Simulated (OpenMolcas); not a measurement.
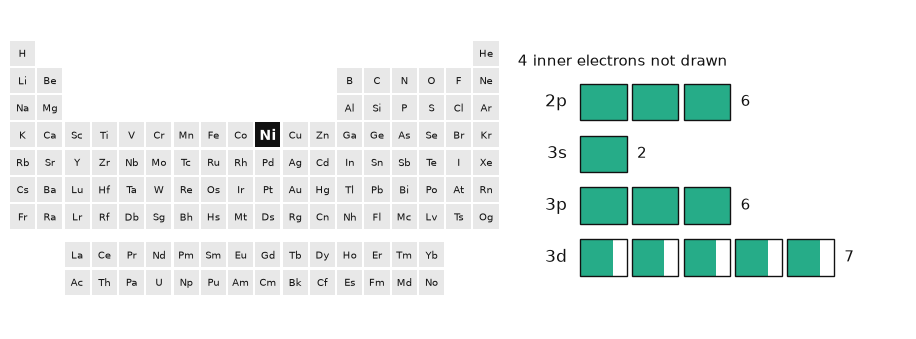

**Figure 1.** Left, the place of nickel in the periodic table; right, the outer shells of the leading configuration of the lowest level: a box for each of the 2l + 1 orbitals, shaded by the share of the shell that is filled, with the electron count at the right.

## Multiconfigurational calculation for Ni³⁺ (part 1 of 2)

Ni³⁺, among 5 point charges of −1.5 e at 1.7 Å, square pyramid (C4v), axial distortion 1.22, whose field is part of the energies. Computed at this level: state-averaged CASSCF, active space 7 electrons in the shell 3d, basis ANO-RCC-VDZP, DKH2 scalar Hamiltonian, spin-orbit coupling by RASSI with atomic mean-field integrals (OpenMolcas).

## The input
```
&GATEWAY
Coord
1

Ni 0.0 0.0 0.0
Basis=ANO-RCC-VDZP
Group=NoSym
NoMove
AngMom=0.0 0.0 0.0
AMFI
XField
5 Angstrom 0
1.700000 0.000000 0.000000 -1.500000
0.000000 1.700000 0.000000 -1.500000
-1.700000 0.000000 0.000000 -1.500000
0.000000 -1.700000 0.000000 -1.500000
0.000000 0.000000 2.074000 -1.500000
&SEWARD
&RASSCF
FileOrb=start.orb
Symmetry=1
Spin=4
nActEl=7 0 0
Inactive=9
Ras2=5
CIRoot=10 10 1
SDav=10
CIMx=300
Iter=120 100
PrWF=0.3
OrbListing=Nothing
MaxOrb=0
>>> COPY $Project.JobIph JOB001
&RASSCF
FileOrb=start.orb
Symmetry=1
Spin=2
nActEl=7 0 0
Inactive=9
Ras2=5
CIRoot=40 40 1
SDav=40
CIMx=300
Iter=120 100
PrWF=0.3
OrbListing=Nothing
MaxOrb=0
>>> COPY $Project.JobIph JOB002
&RASSI
NrOfJobIphs=2 10 40
1 2 3 4 5 6 7 8 9 10
1 2 3 4 5 6 7 8 9 10 11 12 13 14 15 16 17 18 19 20 21 22 23 24 25 26 27
28 29 30 31 32 33 34 35 36 37 38 39 40
IphNames
JOB001
JOB002
EJob
SpinOrbit
DIPRint=1.0
SOCoupling=1000.0
Subsets=2
Property=9
'ANGMOM' 1 'ANGMOM' 2 'ANGMOM' 3 'MLTPL  1' 1 'MLTPL  1' 2 'MLTPL  1' 3
'AMFI' 1 'AMFI' 2 'AMFI' 3
SOProperty=3
'ANGMOM' 1 'ANGMOM' 2 'ANGMOM' 3
```

The file start.orb holds starting orbitals from an earlier step. A driver script formed the levels outside the program, from RASSI's spin-orbit matrix and the active-space energies, averaged over the components of each term or state.

Command:
```bash
OMP_NUM_THREADS=1 MOLCAS_MEM=1689 MOLCAS_PROJECT=a pymolcas a.inp > a.log  # once for each step of the input, in one work folder
```

## The program's output (extracts)
```
--- SEWARD ---
Basis set label: NI.ANO-RCC...5S4P2D1F.

      Electronic valence basis set:
      ------------------
      Associated Effective Charge  28.000000 au
      Associated Actual Charge     28.000000 au
      Nuclear Model: Point charge

      Shell  nPrim  nBasis  Cartesian Spherical Contaminant
         s      21       5        X
         p      15       4        X
         d      10       2                 X
         f       6       1                 X
                  Relativistic Douglas-Kroll-Hess integrals:
                    - DKH order of Hamiltonian: 2
                    - DKH order of Properties : 0
                  Atomic mean-field integrals
--- RASSCF ---
Wave function specifications:
      -----------------------------

      Number of closed shell electrons          18
      Number of electrons in active shells       7
      Max number of holes in RAS1 space          0
      Max nr of electrons in RAS3 space          0
      Number of inactive orbitals                9
      Number of active orbitals                  5
      Number of secondary orbitals              20
      Spin quantum number                      1.5
      State symmetry                             1
Orbital specifications:
      -----------------------

      Symmetry species                           1
                                                 a
      Frozen orbitals                            0
      Inactive orbitals                          9
      Active orbitals                            5
      RAS1 orbitals                              0
      RAS2 orbitals                              5
      RAS3 orbitals                              0
      Secondary orbitals                        20
      Deleted orbitals                           0
      Number of basis functions                 34
      Number of CSFs                            10
      Number of root(s) required                10
      Iter CI   SX   CI       RASSCF       Energy    max ROT     max BLB   max BLB  Level Ln srch  Step   QN
          iter iter root      energy       change     param      element    value   shift minimum  type update
 Nr of preliminary CI iterations:   1
      Total energies have been shifted. Add                -1000.00 au
        1   1    7    0  -523.29275835    0.00E+00  -1.73E-01*  14  27 1  7.01E-01*  0.00   0.00    SX    NO
        2   1    9    0  -523.60504742   -3.12E-01* -7.77E-02    9  22 1  4.32E-01*  0.18   0.00    SX    NO
        3   1    8    0  -523.65851601   -5.35E-02* -5.71E-02    7  20 1 -2.12E-01*  0.00   0.00    SX    NO
        4   1    9    0  -523.67378795   -1.53E-02* -4.39E-02    9  22 1  1.67E-01*  0.08   0.00    SX    NO
        5   1    8    0  -523.68202363   -8.24E-03* -1.74E-02    8  21 1 -1.26E-01*  0.00   0.57    LS   YES
        6   1    7    0  -523.69378247   -1.18E-02*  1.82E-03    7  20 1 -9.22E-03*  0.00   1.09    QN   YES
        7   1    6    0  -523.69386604   -8.36E-05* -4.88E-04    9  22 1  4.94E-04*  0.00   0.98    QN   YES
        8   1    5    0  -523.69386649   -4.42E-07*  1.21E-04   12  25 1 -1.10E-04*  0.00   1.10    QN   YES
        9   1    5    0  -523.69386651   -2.23E-08*  1.45E-05    8  21 1 -1.80E-05   0.00   0.93    QN   YES
       10   1    3    0  -523.69386651   -4.37E-10  -9.66E-07   14  27 1 -1.38E-06   0.00   1.03    QN   YES
      Convergence after 10 iterations
       11   1    3    0  -523.69386651   -1.14E-12  -9.66E-07   14  27 1 -2.15E-07   0.00   1.03    QN   YES
      Natural orbitals and occupation numbers for root  1
      sym 1:   1.064800   1.935200   1.000000   1.935200   1.064800
      Natural orbitals and occupation numbers for root  2
      sym 1:   1.886705   1.113295   1.113295   1.886705   1.000000
      Natural orbitals and occupation numbers for root  3
      sym 1:   1.000000   1.886705   1.886705   1.113295   1.113295
::    RASSCF root number  1 Total energy:  -1523.74292809
::    RASSCF root number  2 Total energy:  -1523.73702380
::    RASSCF root number  3 Total energy:  -1523.73702380
::    RASSCF root number  4 Total energy:  -1523.72803755
::    RASSCF root number  5 Total energy:  -1523.71260489
::    RASSCF root number  6 Total energy:  -1523.71260489
::    RASSCF root number  7 Total energy:  -1523.70644211
::    RASSCF root number  8 Total energy:  -1523.63777171
::    RASSCF root number  9 Total energy:  -1523.63777171
::    RASSCF root number 10 Total energy:  -1523.58645654
--- RASSCF ---
Wave function specifications:
      -----------------------------

      Number of closed shell electrons          18
      Number of electrons in active shells       7
      Max number of holes in RAS1 space          0
      Max nr of electrons in RAS3 space          0
      Number of inactive orbitals                9
      Number of active orbitals                  5
      Number of secondary orbitals              20
      Spin quantum number                      0.5
      State symmetry                             1
Orbital specifications:
      -----------------------

      Symmetry species                           1
                                                 a
      Frozen orbitals                            0
      Inactive orbitals                          9
      Active orbitals                            5
      RAS1 orbitals                              0
      RAS2 orbitals                              5
      RAS3 orbitals                              0
      Secondary orbitals                        20
      Deleted orbitals                           0
      Number of basis functions                 34
      Number of CSFs                            40
      Number of root(s) required                40
      Iter CI   SX   CI       RASSCF       Energy    max ROT     max BLB   max BLB  Level Ln srch  Step   QN
          iter iter root      energy       change     param      element    value   shift minimum  type update
 Nr of preliminary CI iterations:   1
      Total energies have been shifted. Add                -1000.00 au
        1   1    8    0  -523.55503476    0.00E+00  -6.07E-03   10  23 1 -1.75E-02*  0.00   0.00    SX    NO
        2   1    8    0  -523.55526263   -2.28E-04*  3.59E-03    7  22 1 -1.74E-02*  0.00   0.00    SX    NO
        3   1    7    0  -523.55531851   -5.59E-05*  3.22E-03    7  22 1  1.21E-02*  0.00   0.00    SX    NO
        4   1    7    0  -523.55535420   -3.57E-05*  2.66E-03    7  22 1 -1.05E-02*  0.00   0.00    SX    NO
        5   1    7    0  -523.55537971   -2.55E-05*  1.20E-03    7  22 1  8.70E-03*  0.00   0.54    LS   YES
        6   1    5    0  -523.55543837   -5.87E-05* -1.04E-05   10  23 1 -4.86E-05   0.00   1.01    QN   YES
        7   1    4    0  -523.55543837   -2.75E-09  -7.92E-07    9  20 1 -3.34E-06   0.00   1.01    QN   YES
      Convergence after  7 iterations
        8   1    4    0  -523.55543837   -1.27E-11  -7.92E-07    9  20 1 -6.49E-07   0.00   1.01    QN   YES
      Natural orbitals and occupation numbers for root  1
      sym 1:   1.086137   1.884115   1.812772   1.884115   0.332861
      Natural orbitals and occupation numbers for root  2
      sym 1:   1.787884   1.885288   1.832763   1.118152   0.375914
      Natural orbitals and occupation numbers for root  3
      sym 1:   0.375914   1.118152   1.885288   1.832763   1.787884
::    RASSCF root number  1 Total energy:  -1523.64986224
::    RASSCF root number  2 Total energy:  -1523.64195822
::    RASSCF root number  3 Total energy:  -1523.64195822
::    RASSCF root number  4 Total energy:  -1523.64165138
::    RASSCF root number  5 Total energy:  -1523.63485267
::    RASSCF root number  6 Total energy:  -1523.63124030
::    RASSCF root number  7 Total energy:  -1523.63124030
::    RASSCF root number  8 Total energy:  -1523.62752508
::    RASSCF root number  9 Total energy:  -1523.62445809
::    RASSCF root number 10 Total energy:  -1523.62072272
::    RASSCF root number 11 Total energy:  -1523.62072272
::    RASSCF root number 12 Total energy:  -1523.60940080
::    RASSCF root number 13 Total energy:  -1523.60725546
::    RASSCF root number 14 Total energy:  -1523.60725546
::    RASSCF root number 15 Total energy:  -1523.60150703
::    RASSCF root number 16 Total energy:  -1523.59821176
::    RASSCF root number 17 Total energy:  -1523.59248856
::    RASSCF root number 18 Total energy:  -1523.59248856
::    RASSCF root number 19 Total energy:  -1523.59205191
::    RASSCF root number 20 Total energy:  -1523.58678289
::    RASSCF root number 21 Total energy:  -1523.58216755
::    RASSCF root number 22 Total energy:  -1523.57865499
::    RASSCF root number 23 Total energy:  -1523.57669515
::    RASSCF root number 24 Total energy:  -1523.57650038
::    RASSCF root number 25 Total energy:  -1523.57650038
::    RASSCF root number 26 Total energy:  -1523.57417882
::    RASSCF root number 27 Total energy:  -1523.57099857
::    RASSCF root number 28 Total energy:  -1523.57099857
::    RASSCF root number 29 Total energy:  -1523.50537101
::    RASSCF root number 30 Total energy:  -1523.50537101
```

(Continued in part 2.) Outcome of the run: converged.

Cost: the OpenMolcas run behind this took 6.8 s (wall time) on one thread of AMD EPYC 9R45 (Zen 5). The host was shared with other jobs.
